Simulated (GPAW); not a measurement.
# Bands of NaHO along high-symmetry lines

NaHO in the trigonal space group R3m, with a = 3.811 Å and c = 7.622 Å. The plot shows bands computed with LDA in GPAW (a plane-wave cutoff of 600 eV). Dots are the computed points. Zero is the top of the valence band.

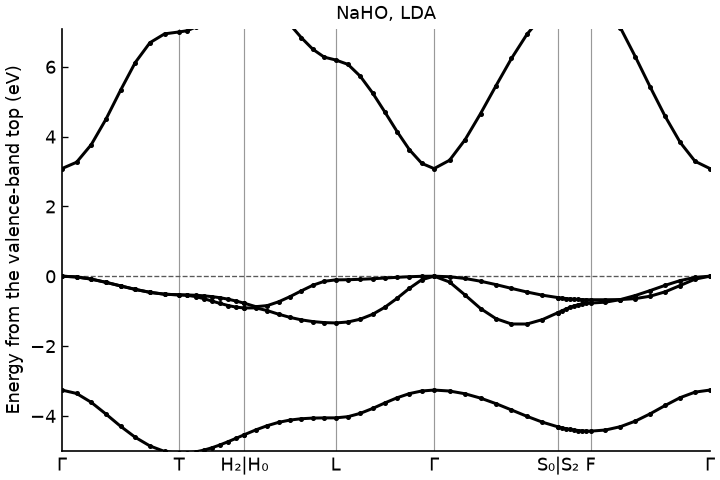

Both band edges lie at Γ on this path. The smallest gap on the path, 3.08 eV, is a vertical one to within 0.01 eV. The uppermost set of filled bands, two in number, spans 1.4 eV on these lines. LDA as a rule gives too small a gap, so the measured one is probably larger. Whether NaHO takes this structure at room conditions isn't tested here.

Measured cost of this study's runs, whether or not they are used above (GPAW, LDA, NaHO, 3 atoms, cutoff 600 eV), all on 4 MPI ranks of Arm Neoverse V1, shared host:

| run | k-mesh | wall time |
| --- | --- | --- |
| SCF | 8×8×8 | 6 s |
| bands | – | 4.9 s |

Each time is that of one step. Some steps read the files of earlier runs, which need not all be listed here.
